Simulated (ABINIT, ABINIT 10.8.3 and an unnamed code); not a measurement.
# Do two plane-wave codes agree on AlAs (F-43m)?

Aim: repeat a many-body step on AlAs (F-43m) in a second program.

Calculated with ABINIT 10.8.3 and the unnamed code; PBE and many-body steps on it, plane waves.

## (1) The structure

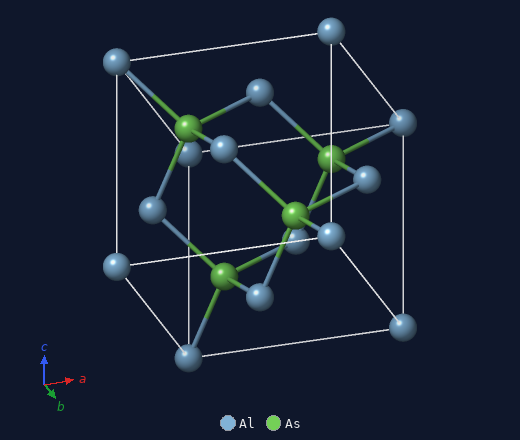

The starting structure, seen from a free direction (aluminium light blue, arsenic green). This picture shows the conventional cell, with its axes. Bonds to atoms that aren't drawn are left out. Some periodic images of atoms are drawn too.

The cell and positions come from the Crystallography Open Database and are kept as given unless a step says otherwise.

## (2) Empty states on the mesh, 6×6×6 mesh, 424 bands

This step: ABINIT 10.8.3; DFT, PBE, plane waves, norm-conserving pseudopotentials.

The sums over transitions need many empty states on a uniform mesh; this step solves for them.

run.abi reads:

```
acell 3*1.0 Angstrom
rprim 
  0.000000000000 2.830400000000 2.830400000000
  2.830400000000 0.000000000000 2.830400000000
  2.830400000000 2.830400000000 -0.000000000000
ntypat 2
znucl 13 33
natom 2
typat 1 2
xred 
  0.000000000000 0.000000000000 0.000000000000
  0.250000000000 0.250000000000 0.250000000000
pp_dirpath "pseudos"
pseudos "Al.upf, As.upf"
ecut 38
ngkpt 6 6 6
nshiftk 1
shiftk 0 0 0
kptopt 1
chksymbreak 0
irdden 1
istwfk *1
nband 424
prtvol 0
optdriver 6
gwr_task "HDIAGO"
paral_kgb 0
occopt 1
indata_prefix "in"
outdata_prefix "out"
tmpdata_prefix "tmp"
```

On the command line:

```sh
OMP_NUM_THREADS=1 mpirun -n 4 abinit run.abi > log
```

Numbers of over 12 decimals in the logs are rounded to 6 here.

What it wrote:

```text
.Version 10.8.3 of ABINIT. v10.8.2 released Aug 2026.

 Symmetries : space group F-4 3 m (#216); Bravais cF (face-center cubic)
[... echo of the input left out ...]
== DATASET  1 ==================================================================
-   mpi_nproc: 4, omp_nthreads: 1 (-1 if OMP is not activated)

--- !DatasetInfo
iteration_state: {dtset: 1, }
dimensions: {natom: 2, nkpt: 16, mband: 424, nsppol: 1, nspinor: 1, nspden: 1, mpw: 3479, }
cutoff_energies: {ecut:  38.0, pawecutdg:  -1.0, }
[...]
Indirect band gap semiconductor
 Fundamental gap:     1.436 (eV)
   VBM:     3.572 (eV) at k: [ 0.0000E+00,  0.0000E+00,  0.0000E+00]
   CBM:     5.009 (eV) at k: [ 5.0000E-01,  5.0000E-01,  0.0000E+00]
 Direct gap:         2.045 (eV) at k: [ 0.0000E+00,  0.0000E+00,  0.0000E+00]

== END DATASET(S) ==============================================================
================================================================================

 -outvars: echo values of variables after computation  --------
           etotal      0.0000000000E+00
            nband         424
             nkpt          16
          spgroup         216
 [... the other variables as echoed above ...]

 Calculation completed.
```

Numbers from this step:

```yaml
gap: 1.436 eV
k_of_the_valence_top: 0, 0, 0
k_of_the_conduction_bottom: 0.5, 0.5, 0
least_direct_gap: 2.045 eV
k_points_computed: 16
lowest_point_of_the_top_converged_band_above_the_valence_top: 236.7813 eV
```

On this mesh the gap is 1.436 eV.

The density comes from a self-consistent run that is not shown.

## (3) Screening, 6×6×6 mesh, 175 bands, screening to 212.2 eV

The RPA dielectric matrix is built and inverted for each q.

This step: RPA screening on PBE, plane waves, norm-conserving pseudopotentials.

run.abi: that of step 2 with these lines changed.

```diff
@@ -20,10 +20,11 @@
 chksymbreak 0
-irdden 1
 istwfk *1
-nband 424
-prtvol 0
-optdriver 6
-gwr_task "HDIAGO"
-paral_kgb 0
 occopt 1
+irdwfk 1
+optdriver 3
+nband 175
+ecuteps 7.8
+inclvkb 2
+awtr 1
+symchi 1
 indata_prefix "in"
```

What it wrote:

```text
.Version 10.8.3 of ABINIT. v10.8.2 released Aug 2026.

 Symmetries : space group F-4 3 m (#216); Bravais cF (face-center cubic)
[... echo of the input left out ...]
== DATASET  1 ==================================================================
-   mpi_nproc: 4, omp_nthreads: 1 (-1 if OMP is not activated)

--- !DatasetInfo
iteration_state: {dtset: 1, }
dimensions: {natom: 2, nkpt: 16, mband: 175, nsppol: 1, nspinor: 1, nspden: 1, mpw: 3479, }
cutoff_energies: {ecut:  38.0, pawecutdg:  -1.0, }
electrons: {nelect:   1.80000000E+01, charge:   0.00000000E+00, occopt:   1.00000000E+00, tsmear:   1.00000000E-02, }

 SCREENING: Calculation of the susceptibility and dielectric matrices

 Based on a program developped by R.W. Godby, V. Olevano, G. Onida, and L. Reining.
 Incorporated in ABINIT by V. Olevano, G.-M. Rignanese, and M. Torrent.
.Using double precision arithmetic ; gwpc =  8

[... cell and pseudopotentials left out ...]
--------------------------------------------------------------------------------

 ==== K-mesh for the wavefunctions ====
 Number of points in the irreducible wedge :    16
[... list of points left out ...]
 Together with 24 symmetry operations and time-reversal symmetry
 yields   216 points in the full Brillouin Zone.

 ==== Q-mesh for the screening function ====
 Number of points in the irreducible wedge :    16
[... list of points left out ...]
 Together with 24 symmetry operations and time-reversal symmetry
 yields   216 points in the full Brillouin Zone.

 setmesh: FFT mesh size selected  =    32x   32x   32
          total number of points  =        32768

 vcoul_init : cutoff-mode = AUXILIARY_FUNCTION
 q-points for optical limit:   1
     1)      0.000010    0.000020    0.000030

- screening: taking advantage of time-reversal symmetry
- Maximum band index for partially occupied states nbvw = 9
- Remaining bands to be divided among processors   nbcw = 166
- Number of bands treated by each node ~41

 Number of electrons calculated from density =   18.0000; Expected =   18.0000
 average of density, n =  0.058817
 r_s =    1.5952
 omega_plasma =   23.3941 [eV]

 calculating chi0 at frequencies [eV] :
  1    0.000000E+00    0.000000E+00
  2    0.000000E+00    2.339413E+01

--------------------------------------------------------------------------------
  q-point number  1        q = ( 0.000000, 0.000000, 0.000000) [r.l.u.]
--------------------------------------------------------------------------------
[... chi0 elements left out ...]
 For q-point:  0.000010 0.000020 0.000030
  dielectric constant =  10.1410
  dielectric constant without local fields =  11.5039

  Average fulfillment of the sum rule on Im[epsilon] for q-point    1 :     82.30  [%]
[... wings left out ...]
  q-point number  2        q = ( 0.166667, 0.000000, 0.000000) [r.l.u.]
--------------------------------------------------------------------------------
[... chi0 elements left out ...]
  Average fulfillment of the sum rule on Im[epsilon] for q-point    2 :     98.97  [%]

 [... 14 further q-points ...]
```

This step gave:

```yaml
eps_infinity_with_local_fields_on_this_mesh_along_the_program_s_q_direction: 10.14
the_same_without_local_fields: 11.50
plasma_frequency: 23.39 eV
plane_waves_in_the_screening_matrix: 331
```

Local fields lower ε∞ by 12 %.

## (4) ABINIT, norm-conserving, Godby-Needs plasmon pole

The self-energy is evaluated for the states that the input lists, and the levels follow from it, in one-shot runs by the linearised quasiparticle equation.

This step: G0W0 on PBE, plane waves, norm-conserving pseudopotentials.

run.abi: that of step 3 with these lines changed.

```diff
@@ -23,8 +23,17 @@
 irdwfk 1
-optdriver 3
+optdriver 4
 nband 175
+gwcalctyp 0
+ecutsigx 38
+symsigma 1
+nkptgw 2
+kptgw 
+  0.0000000000 0.0000000000 0.0000000000
+  0.5000000000 0.5000000000 0.0000000000
+bdgw 
+  7 13
+  8 11
 ecuteps 7.8
-inclvkb 2
-awtr 1
-symchi 1
+irdscr 1
+ppmodel 1
 indata_prefix "in"
```

What it wrote:

```text
.Version 10.8.3 of ABINIT. v10.8.2 released Aug 2026.

 Symmetries : space group F-4 3 m (#216); Bravais cF (face-center cubic)
[... echo of the input left out ...]
== DATASET  1 ==================================================================
-   mpi_nproc: 4, omp_nthreads: 1 (-1 if OMP is not activated)

--- !DatasetInfo
iteration_state: {dtset: 1, }
dimensions: {natom: 2, nkpt: 16, mband: 175, nsppol: 1, nspinor: 1, nspden: 1, mpw: 3479, }
cutoff_energies: {ecut:  38.0, pawecutdg:  -1.0, }
electrons: {nelect:   1.80000000E+01, charge:   0.00000000E+00, occopt:   1.00000000E+00, tsmear:   1.00000000E-02, }

 SIGMA: Calculation of the GW corrections

 Based on a program developped by R.W. Godby, V. Olevano, G. Onida, and L. Reining.
 Incorporated in ABINIT by V. Olevano, G.-M. Rignanese, and M. Torrent.
.Using double precision arithmetic ; gwpc =  8

[... cell and pseudopotentials left out ...]
--------------------------------------------------------------------------------

 ==== K-mesh for the wavefunctions ====
 Number of points in the irreducible wedge :    16
[... list of points left out ...]
 Together with 24 symmetry operations and time-reversal symmetry
 yields   216 points in the full Brillouin Zone.

 ==== Q-mesh for screening function ====
 Number of points in the irreducible wedge :    16
[... list of points left out ...]
 Together with 24 symmetry operations and time-reversal symmetry
 yields   216 points in the full Brillouin Zone.

 vcoul_init : cutoff-mode = AUXILIARY_FUNCTION
 q-points for optical limit:   1
     1)      0.000010    0.000020    0.000030
 setmesh: FFT mesh size selected  =    45x   45x   45
          total number of points  =        91125

 Number of electrons calculated from density =   18.0000; Expected =   18.0000
 average of density, n =  0.058817
 r_s =    1.5952
 omega_plasma =   23.3941 [eV]

 === KS Band Gaps ===
  >>>> For spin  1
   Minimum direct gap =   2.0450 [eV], located at k-point      :   0.0000  0.0000  0.0000
   Fundamental gap    =   1.4364 [eV], Top of valence bands at :   0.0000  0.0000  0.0000
                                       Bottom of conduction at :   0.5000  0.5000  0.0000
 SIGMA fundamental parameters:
 PLASMON POLE MODEL  1
 number of plane-waves for SigmaX                 3479
 number of plane-waves for SigmaC and W            331
 number of plane-waves for wavefunctions          3479
 number of bands                                   175
 number of independent spin polarizations            1
 number of spinorial components                      1
 number of k-points in IBZ                          16
 number of q-points in IBZ                          16
 number of symmetry operations                      24
 number of k-points in BZ                          216
 number of q-points in BZ                          216
 number of frequencies for dSigma/dE                 9
 frequency step for dSigma/dE [eV]                0.25
 number of omega for Sigma on real axis              0
 max omega for Sigma on real axis  [eV]           0.00
 zcut for avoiding poles [eV]                     0.10

 EPSILON^-1 parameters (SCR file):
 dimension of the eps^-1 matrix on file            331
 dimension of the eps^-1 matrix used               331
 number of plane-waves for wavefunctions          3479
 number of bands                                   175
 number of q-points in IBZ                          16
 number of frequencies                               2
 number of real frequencies                          1
 number of imag frequencies                          1

 matrix elements of self-energy operator (all in [eV])

 Perturbative Calculation

--- !SelfEnergy_ee
iteration_state: {dtset: 1, }
kpoint     : [   0.000,    0.000,    0.000, ]
spin       : 1
KS_gap     :    2.045
QP_gap     :    3.101
Delta_QP_KS:    1.056
data: !SigmaeeData |
     Band     E0 <VxcDFT>   SigX SigC(E0)      Z dSigC/dE  Sig(E)    E-E0       E
        7   3.572 -12.465 -15.110   1.161   0.782  -0.279 -13.626  -1.160   2.412
        8   3.572 -12.465 -15.110   1.161   0.782  -0.279 -13.626  -1.160   2.412
        9   3.572 -12.465 -15.110   1.161   0.782  -0.279 -13.626  -1.160   2.412
       10   5.617 -11.525  -7.852  -3.805   0.791  -0.264 -11.629  -0.105   5.513
       11   7.866  -9.431  -4.948  -4.362   0.780  -0.282  -9.336   0.095   7.961
       12   7.866  -9.431  -4.948  -4.362   0.780  -0.282  -9.336   0.095   7.961
       13   7.866  -9.431  -4.948  -4.362   0.780  -0.282  -9.336   0.095   7.961

--- !SelfEnergy_ee
iteration_state: {dtset: 1, }
kpoint     : [   0.500,    0.500,    0.000, ]
spin       : 1
KS_gap     :    3.609
QP_gap     :    4.684
Delta_QP_KS:    1.075
data: !SigmaeeData |
     Band     E0 <VxcDFT>   SigX SigC(E0)      Z dSigC/dE  Sig(E)    E-E0       E
        8   1.400 -11.210 -14.560   1.839   0.764  -0.308 -12.365  -1.154   0.245
        9   1.400 -11.210 -14.560   1.839   0.764  -0.308 -12.365  -1.154   0.245
       10   5.009  -8.331  -4.737  -3.693   0.800  -0.250  -8.411  -0.079   4.929
       11   5.873  -8.984  -5.211  -3.742   0.798  -0.253  -8.960   0.024   5.898

== END DATASET(S) ==============================================================
================================================================================

 -outvars: echo values of variables after computation  --------
           etotal      0.0000000000E+00
            nband         175
             nkpt          16
          spgroup         216
 [... the other variables as echoed above ...]

 Calculation completed.
```

This step gave:

- G0W0 gap on the points computed: 2.517 eV
- starting gap on the mesh: 1.436 eV
- k of the valence top: 0, 0, 0
- k of the conduction bottom: 0.5, 0.5, 0
- Z at the valence top: 0.782
- Z at the conduction bottom: 0.8
- least direct G0W0 gap on the computed points: 3.101 eV

The gap on the mesh goes from 1.44 eV to 2.52 eV, a correction of +1.08 eV.

## (5) the unnamed code, norm-conserving, Godby-Needs plasmon pole

This step: unnamed code; G0W0 on PBE, plane waves, norm-conserving pseudopotentials.

Now the one-shot GW correction: screening in the RPA, then the self-energy of the levels asked for.

input.yaml reads:

```yaml
crystal:
  lattice:
    - [0.0, 2.8304, 2.8304]
    - [2.8304, 0.0, 2.8304]
    - [2.8304, 2.8304, 0.0]
  atoms:
    - { symbol: Al, position: [0.0, 0.0, 0.0] }
    - { symbol: As, position: [0.25, 0.25, 0.25] }
kpoints:
  mp_grid: { grid: [6, 6, 6] }
hamiltonian:
  xc: pbe
  pseudopotentials: { kind: nc, accuracy: standard }
scf:
  occupations: { method: fixed }
gw:
  n_empty_bands: 166
  ecut_chi: 212.25
  qp_bands: [v2, c2]
  qp_kpoints: [[0.0, 0.0, 0.0], [0.5, 0.5, 0.0]]
  screening: { model: godby_needs }
  pair_densities: pseudo
  plasmon_pole_fit_frequency: 23.3941
basis:
  ecutwfc: 1034.03
```

On the command line:

```sh
dft run input.yaml --threads 4 --pin off --max-ram 14745MiB --backend cpu --events-out ev --progress --plain --runs-dir out
```

What it wrote:

```text
Warning: basis.ecutwfc = 1034.03 eV is below the records' recommended 1142.878222 eV, and the density's cutoff is lower with it unless basis.ecutrho_ratio is high enough to keep the records' density cutoff: compare with a run at a higher cutoff
Engine: dft, aarch64-unknown-linux-gnu
Pseudopotentials: kind: nc
Pseudopotential: Al, nc, valence charge 3, recommended cutoff 544.227725 eV (normal), Al.nc.paw (PseudoDojo's, or run here from an input of PseudoDojo's; its table is named by hamiltonian.pseudopotentials.accuracy)
Pseudopotential: As, nc, valence charge 15, recommended cutoff 1142.878222 eV (normal), As.nc.paw (PseudoDojo's, or run here from an input of PseudoDojo's; its table is named by hamiltonian.pseudopotentials.accuracy)
Functional definition: PBE
  parameter kappa = 0.804
  parameter beta = 0.066725
  exchange = pbe_x(kappa = kappa, mu = beta*pi^2/3)
  correlation = pbe_c(beta = beta)
Crystal: 2 atoms, lattice volume = 45.350 Å³
Basis set: ecut = 1034.03 eV, 3479 PW (Γ)
Bands: 13, of which v1, the nominal top of the filled ones, is band 9 counted from 1 (8 counted from 0)
Symmetry: 24 space group operations
Space group: F-43m (ITA 216), of the structure as read, at distance tolerance 3.6e-5 Å
k-points: 16 of 216 (time reversal used)
Non-local potential: Al, projectors of the file, l = 0: 2, l = 1: 2, l = 2: 2
Non-local potential: As, projectors of the file, l = 0: 2, l = 1: 2, l = 2: 2
Initial density: superposition of atomic densities (chi_scale 0.1, normalization cell, long waves kept (reshape's long-wave potential 0.00 eV rms))
Initial wavefunctions: pseudopotential atomic-orbital guess
Functional: x = pbe(κ = 0.804, μ = 0.219515), c = pbe(β = 0.066725)
SCF iter   1: F=—  HF=-2950.364321 eV  |F-HF|=—  |Δ(HF+E_count)|=         —  Δρ=3.70e-2  dr2=6.57e-1  ethr=3.10e-3  ⟨swp⟩=4.6  Hψ=1077  notcnv=0  defer=25
preconditioner: auto → none  [insulator: Δε(μ)=1.791 eV  Ē_g=10.090 eV  n_scr=14 (ndim 8)  ℏωp=15.6 eV  f_vac=0.000  ε∞_Penn≈3.4]
SCF iter   2: F=—  HF=-2950.240399 eV  |F-HF|=—  |Δ(HF+E_count)|=   1.24e-1  Δρ=1.66e-2  dr2=9.55e-2  ethr=3.10e-3  ⟨swp⟩=1.9  Hψ=364  notcnv=0  defer=29
SCF iter   3: F=—  HF=-2950.233860 eV  |F-HF|=—  |Δ(HF+E_count)|=   6.54e-3  Δρ=4.12e-3  dr2=7.14e-3  ethr=5.31e-4  ⟨swp⟩=3.0  Hψ=389  notcnv=0  defer=27
SCF iter   4: F=—  HF=-2950.232908 eV  |F-HF|=—  |Δ(HF+E_count)|=   9.53e-4  Δρ=9.03e-4  dr2=1.15e-4  ethr=3.96e-5  ⟨swp⟩=2.0  Hψ=304  notcnv=0  defer=27
SCF iter   5: F=—  HF=-2950.232954 eV  |F-HF|=—  |Δ(HF+E_count)|=   4.60e-5  Δρ=6.78e-5  dr2=1.50e-6  ethr=6.39e-7  ⟨swp⟩=3.0  Hψ=382  notcnv=0  defer=27
SCF iter   6: F=-2950.232955 eV  HF=-2950.232955 eV  |F-HF|=2.35e-8  |Δ(HF+E_count)|=   1.44e-6  Δρ=1.08e-5  dr2=3.17e-8  ethr=5.56e-10  ⟨swp⟩=6.0  Hψ=1018  notcnv=0
SCF 1 converged in 6 iterations: F = -2950.232955 eV  dr2 = 3.17e-8
NSCF: frozen V_eff on 16 k-points
G₀W₀ screening: q 1/16
[... further progress lines ...]
NSCF: frozen V_eff on 1 k-points
NSCF: frozen V_eff on 1 k-points
SCF converged after 6 iterations
Free energy (F): -2950.232955 eV
Harris-Foulkes:  -2950.232955 eV  (|F-HF|=2.35e-8)
Internal energy: -2950.232955 eV  (E = F + TS)
E sigma→0 (E₀):  -2950.232955 eV
Fermi energy:    6.505468 eV
--- Per-component energies (eV) ---
  E_band       = -264.743883
  E_kinetic    = 2095.469361
  E_local      = -2521.557490  (includes V_loc(G=0)·N_el)
  E_nonlocal   = -1410.856999
  E_hartree    = 1019.373687
  E_xc         = -676.325455
  E_vxc        = -466.540186  (∫ρ·V_xc dr)
  E_ewald      = -1456.336059
  E_smearing   = -0.000000  (= −TS)
  E_closure    = -0.000000  (closes the sum)
  Σ components = -2950.232955   (vs F -2950.232955, Δ=0.00e0)
--- Band table (eV; the first three rows and the last of 16) ---
  k-point 0: bands = [... 5 lower, -5.3643, 6.5055, 6.5055, 6.5055, 8.5504, 10.7992, 10.7992, 10.7992]
  k-point 1: bands = [... 5 lower, -5.0966, 4.4092, 6.2426, 6.2426, 9.3269, 11.2357, 11.2357, 11.7019]
  k-point 2: bands = [... 5 lower, -4.4191, 2.0153, 5.8425, 5.8425, 8.8737, 11.3737, 11.3737, 14.0068]
  k-point 15: bands = [... 5 lower, -3.3756, 1.3173, 3.5720, 3.8178, 9.6786, 10.6276, 13.6334, 14.3460]
--- G₀W₀: ω_p = 23.3941 eV, 216 q-points, 166 empty bands' worth ---
  eigenvalues of the whole cell's RPA ε∞ on this k-mesh (on a slab, of 1 + 4πα/V) = 10.1129, 10.1129, 10.1129; static W/v taken at q = 0 is 0.098884
  GN-PPA: 7946826/22070649 pairs with Re ω̃² < 0 across q-mesh
  bands read: the sum over 175 bands ends inside a degenerate multiplet in 2 slots, whose members it reads at an even weight; the widest, k=0: bands 175 to 177 (counted from 1) at 1/3 each
    ik  band        ε_KS         Σx   Σc(E_QP)       V_xc       Z   E_QP_lin       E_QP  E_QP is
     0     8      6.5055   -15.1387     1.5213   -12.4654  0.7804     5.3443     5.3535  root
     0     9      6.5055   -15.1387     1.5213   -12.4654  0.7804     5.3443     5.3535  root
     0    10      8.5504    -7.8525    -3.8020   -11.5249  0.7901     8.4208     8.4206  root
     0    11     10.7992    -4.9530    -4.3674    -9.4314  0.7813    10.9104    10.9102  root
    12     8      4.3328   -14.5878     2.2219   -11.2105  0.7668     3.1652     3.1774  root
    12     9      4.3328   -14.5878     2.2219   -11.2105  0.7668     3.1652     3.1774  root
    12    10      7.9418    -4.7405    -3.6620    -8.3314  0.7991     7.8708     7.8707  root
    12    11      8.8066    -5.2159    -3.7409    -8.9840  0.7964     8.8338     8.8338  root
```

Run time: 70 s. Hardware: 4 threads; peak memory 1.2 GiB.

This step gave:

| Property | Result |
| --- | --- |
| G0W0 gap on the points computed | 2.517 eV |
| starting gap on the mesh | 1.436 eV |
| Z at the valence top | 0.7804 |
| Z at the conduction bottom | 0.7991 |
| k of the valence top | 0, 0, 0 |
| k of the conduction bottom | 0, -0.5, -0.5 |
| gap by the linearised equation | 2.526 eV |

Against G0W0 in ABINIT (6×6×6 mesh, 175 bands, screening to 212.2 eV, Godby-Needs plasmon pole), the gap moves by +0.0003 eV.

(Part 1 of 2 ends here.)

[Paths, hosts, dates, memory and timing lines, banners, echoed tables and standing remarks are left out of the program output.]

[Logs are printed without paths, hosts, clocks, repeated set-up lines and the standing remarks that a program may print on its own settings, such as how far it seeks lower states.]

[Runs of the session that timed out or met a known fault of the program may be left out.]

[Hosts, paths, dates, database ids (printed as entryN), source tags and the programs' standing remarks are cut or masked in the printed files.]

[G0W0 gaps are taken among the corrected bands and points alone; a level outside them can change the order at an edge.]

[Where the unnamed code stands beside ABINIT at settings called matched, ABINIT's density can come from a denser mesh and the files from another edition; pairs whose starting gaps differed by over 0.03 eV were left out, so agreement reads better than it is.]
